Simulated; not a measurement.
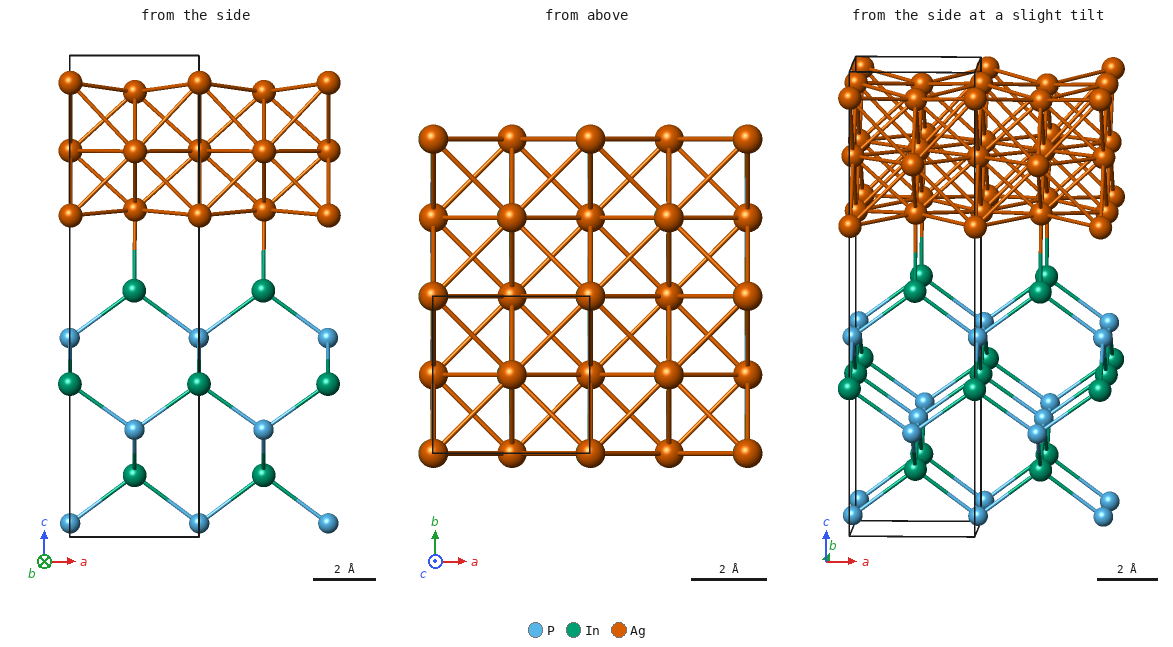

A ball-and-stick picture of a periodic stack of two materials, seen from the side, from above and from the side at a slight tilt; the box is the simulation cell in a reduced setting, and 2×2 cells are drawn in the plane (a layer on the cell's face shows at both ends).

Identify both sides of the interface and their planes.

InP (1 0 0) (F-43m, 6 atoms) and Ag (1 0 0) (Fm-3m, 6 atoms).

Give the in-plane cell and the period of the stack.

The in-plane vectors are 4.21 and 4.21 Å long, those of InP, to which Ag is strained; the stack repeats after 15.7 Å.

The atoms and the stacking vector were relaxed with DFT PBE, scalar-relativistic, plane waves, PAW, the in-plane cell held. The two parents, named as they started, are listed structures, not always the stable forms, and thin layers can change their stacking on relaxation.

Time and hardware: the PBE cell relaxation behind this (12 atoms in its input) needed 5 min on 4 threads of Arm Neoverse V1, with a peak memory of 1.5 GiB. The host was shared with other jobs. The program was a development build.
